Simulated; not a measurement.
## Single-point calculation of AlN

The run: single-point calculation of AlN (Fm-3m, 2 atoms in the cell). Method and program: DFT r2SCAN, scalar-relativistic, plane waves, PAW, no spin polarisation.

The structure derives from a Materials Project entry.

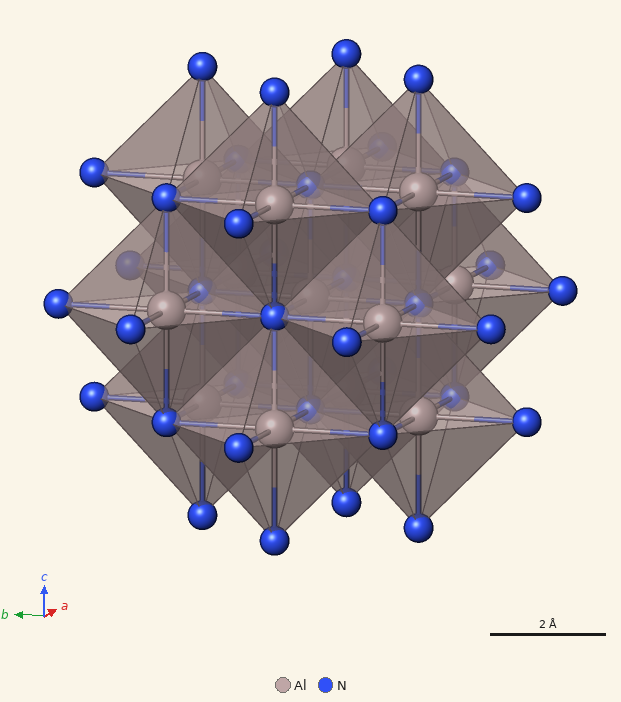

*The structure (polyhedral view of the cell 4 times as large as that of the calculation, set on its symmetry axes, seen at an oblique angle; polyhedra are completed across the faces of the cell).*

Input file:
```yaml
crystal:
  lattice:
    - [0.0, 1.9869649814, 1.9869649814]
    - [1.9869649814, 0.0, 1.9869649814]
    - [1.9869649814, 1.9869649814, 0.0]
  atoms:
    - { symbol: Al, position: [0.5, 0.5, 0.5] }
    - { symbol: "N", position: [0.0, 0.0, 0.0] }
basis:
  ecutwfc: 500
kpoints:
  mp_grid: { grid: [10, 10, 10] }
  band_path:
    path:
      - [[0.0, 0.0, 0.0], [0.5, 0.0, 0.5], [0.625, 0.25, 0.625]]
      - [[0.375, 0.375, 0.75], [0.0, 0.0, 0.0], [0.5, 0.5, 0.5], [0.5, 0.25, 0.75], [0.5, 0.0, 0.5]]
    npoints: 12
hamiltonian:
  xc: r2scan
scf:
  occupations: { method: gaussian, width: 0.02 }
  n_extra_bands: 6
output:
  forces: true
  stress: true
  eigenvalues: true
```

Run on 1 thread of Intel Xeon @ 2.70GHz, 189 GiB of memory available, shared host.

Command:
```bash
dft run input.yaml --threads 1 --pin off --max-ram 2560MiB --backend cpu --events-out ev --progress --plain --runs-dir out
```

What the program printed:
```
scf.n_extra_bands = 6 over 4 filled bands (N_el = 8.0): the run solves 10 bands
Engine: dft, x86_64-unknown-linux-gnu
Pseudopotentials: kind: paw
Pseudopotential: Al, paw, valence charge 3, recommended cutoff 500 eV (meta_gga), Al.paw
Pseudopotential: N, paw, valence charge 5, recommended cutoff 500 eV (meta_gga), N.paw
Functional definition: r2SCAN
  parameter k0 = 0.174
  parameter k1 = 0.065
  parameter a1 = 4.9479
  exchange = r2scan_x(k0 = k0, k1 = k1, a1 = a1)
  correlation = r2scan_c
Crystal: 2 atoms, lattice volume = 15.689 Å³
Basis set: ecut = 500 eV, 411 PW (Γ), exchange–correlation on 96×96×96 points (64 copies of the dense FFT grid, shifted against one another)
Bands: 10, of which v1, the nominal top of the filled ones, is band 4 counted from 1 (3 counted from 0)
Symmetry: 48 space group operations
Space group: Fm-3m (ITA 225), of the structure as read, at distance tolerance 2.5e-5 Å
k-points: 47 of 1000
Non-local potential: Al, projectors of the file, l = 0: 2, l = 1: 2, l = 2: 1
Non-local potential: N, projectors of the file, l = 0: 2, l = 1: 2, l = 2: 1
PAW form: soft (Blöchl's): semilocal exchange-correlation on the pseudo side does not see the compensation charge
PAW frozen core: Al, regenerated for the run's functional (the file was generated under x = pbe(κ = 0.804, μ = 0.2195149727645171), c = pbe(β = 0.06672455060314922))
PAW frozen core: N, regenerated for the run's functional (the file was generated under x = pbe(κ = 0.804, μ = 0.2195149727645171), c = pbe(β = 0.06672455060314922))
PAW one-centre angular grid: Al, 302 points (default); XC on 160 Gauss nodes
PAW one-centre angular grid: N, 302 points (default); XC on 160 Gauss nodes
Initial density: superposition of atomic densities (neutral atoms: chi_scale 0, normalization atom), corrected by the library's trained network
Initial wavefunctions: pseudopotential atomic-orbital guess
Functional: x = r2scan, c = r2scan; τ floored in thin density (d = 2e-4 eV/Å³)
SCF iter   1: F=—  HF=-927.973492 eV  |F-HF|=—  |Δ(HF+E_count)|=         —  Δρ=7.04e-3  dr2=7.26e-3  dr2_τ=1.90e-1  ethr=1.77e-3  ⟨swp⟩=5.0  Hψ=3171  notcnv=0  defer=1
preconditioner: auto → none  [insulator: Δε(μ)=5.725 eV  Ē_g=21.554 eV  σ=0.020 eV  W_gap=1.00  n_scr=0 (ndim 8)  ℏωp=26.5 eV  f_vac=0.000  D(μ)=0.00/eV (n_scr^D=0)  ε∞_Penn≈2.5]
SCF iter   2: F=—  HF=-928.114766 eV  |F-HF|=—  |Δ(HF+E_count)|=   1.41e-1  Δρ=5.52e-3  dr2=3.02e-3  dr2_τ=7.44e-5  ethr=9.08e-5  ⟨swp⟩=3.1  Hψ=1379  notcnv=0  defer=68
SCF iter   3: F=—  HF=-928.115272 eV  |F-HF|=—  |Δ(HF+E_count)|=   5.06e-4  Δρ=2.36e-3  dr2=9.04e-4  dr2_τ=3.50e-5  ethr=3.77e-5  ⟨swp⟩=2.8  Hψ=860  notcnv=0  defer=68
SCF iter   4: F=—  HF=-928.115241 eV  |F-HF|=—  |Δ(HF+E_count)|=   3.05e-5  Δρ=3.94e-4  dr2=2.11e-5  dr2_τ=9.27e-6  ethr=1.13e-5  ⟨swp⟩=2.0  Hψ=783  notcnv=0  defer=68
SCF iter   5: F=—  HF=-928.115239 eV  |F-HF|=—  |Δ(HF+E_count)|=   2.23e-6  Δρ=1.16e-4  dr2=1.81e-6  dr2_τ=2.87e-8  ethr=2.64e-7  ⟨swp⟩=2.3  Hψ=582  notcnv=0  defer=68
SCF iter   6: F=—  HF=-928.115239 eV  |F-HF|=—  |Δ(HF+E_count)|=   2.22e-7  Δρ=2.84e-5  dr2=1.17e-7  dr2_τ=2.06e-9  ethr=2.26e-8  ⟨swp⟩=2.3  Hψ=559  notcnv=0  defer=68
SCF iter   7: F=-928.115239 eV  HF=-928.115239 eV  |F-HF|=2.70e-10  |Δ(HF+E_count)|=   1.81e-8  Δρ=2.40e-6  dr2=6.87e-10  dr2_τ=1.64e-11  ethr=1.25e-9  ⟨swp⟩=8.0  Hψ=2083  notcnv=0
SCF 1 converged in 7 iterations: F = -928.115239 eV  dr2 = 6.87e-10
  greatest PAW one-centre occupation: 0.795 electrons in one spin orbital (limit 2), on the N atom at site 1 (counted from 0), in its partial waves of l = 0
NSCF: frozen V_eff on 74 k-points
SCF converged after 7 iterations
Free energy (F): -928.115239 eV
Harris-Foulkes:  -928.115239 eV  (|F-HF|=2.70e-10)
Internal energy: -928.115239 eV  (E = F + TS)
E sigma→0 (E₀):  -928.115239 eV
Fermi energy:    14.752428 eV
--- Per-component energies (eV) ---
  E_band       = 39.491688
  E_kinetic    = 166.903073
  E_local      = -164.951524  (includes V_loc(G=0)·N_el)
  E_nonlocal   = 53.513996
  E_hartree    = 61.710882
  E_xc         = -101.026457
  E_vxc        = -122.233636  (∫ρ·V_xc dr)
  E_paw        = -602.518026  (= ΣΔE_a)
  E_vpaw       = -23.641795  (= ΣTr[D̂ρ^β])
  E_aug_tail   = 0.000023  (compensation charges beyond the density's cutoff)
  E_vtau       = 6.480156  (kinetic-family band-sum trace: ∫τ·v_τ [+ j·A + Jᵃ·Aᵃ] dr)
  E_ewald      = -341.657534
  E_core_change = -0.089673  (= ΣΔE_core)
  E_smearing   = -0.000000  (= −TS)
  E_closure    = 0.000000  (closes the sum)
  Σ components = -928.115239   (vs F -928.115239, Δ=0.00e0)
--- Forces (eV/Å), atoms counted from 1 ---
  atom   1  Al     0.00000000    -0.00000000     0.00000000
  atom   2  N     -0.00000000     0.00000000     0.00000000
  max |Σ_I F_I| component: 6.25e-31 eV/Å
--- Stress (GPa, compression-positive) ---
       14.483036      -0.000000      -0.000000
        0.000000      14.483036      -0.000000
        0.000000       0.000000      14.483036
  P = ⅓ Tr σ = 14.4830 GPa (144.830 kbar)
--- Band table (eV; the first three rows and the last of 47) ---
  k-point 0: bands = ["-7.0863", "11.7893", "11.7893", "11.7893", "19.0528", "24.8843", "24.8843", "24.8843", "30.7204", "30.7204"]
  k-point 1: bands = ["-6.8676", "10.7483", "11.6475", "11.6475", "19.6565", "24.0730", "25.2342", "25.2342", "29.5046", "29.5046"]
  k-point 2: bands = ["-6.2325", "8.4847", "11.3037", "11.3037", "20.1389", "23.8704", "25.6186", "25.6186", "28.8760", "28.8760"]
  k-point 46: bands = ["-2.4574", "5.0561", "6.4069", "7.7923", "20.8899", "22.1110", "25.2513", "26.4137", "32.4598", "34.4265"]
```

Results in brief:

- outcome: converged
- space group (tolerance 0.01 Å): Fm-3m (225)
- electrons treated: 8
- free energy: −928.1152 eV
- Fermi energy: 14.752 eV
- gap on the k-point mesh: 5.93 eV
- gap on the band path: 5.93 eV
- pressure: 14.48 GPa
- largest force (length of the vector): under 0.001 eV/Å
- wall time: 3.4 s
- peak memory: 0.34 GiB

Notes:

The cell is under a pressure of 14.5 GPa at this level, so it is not at its equilibrium volume.
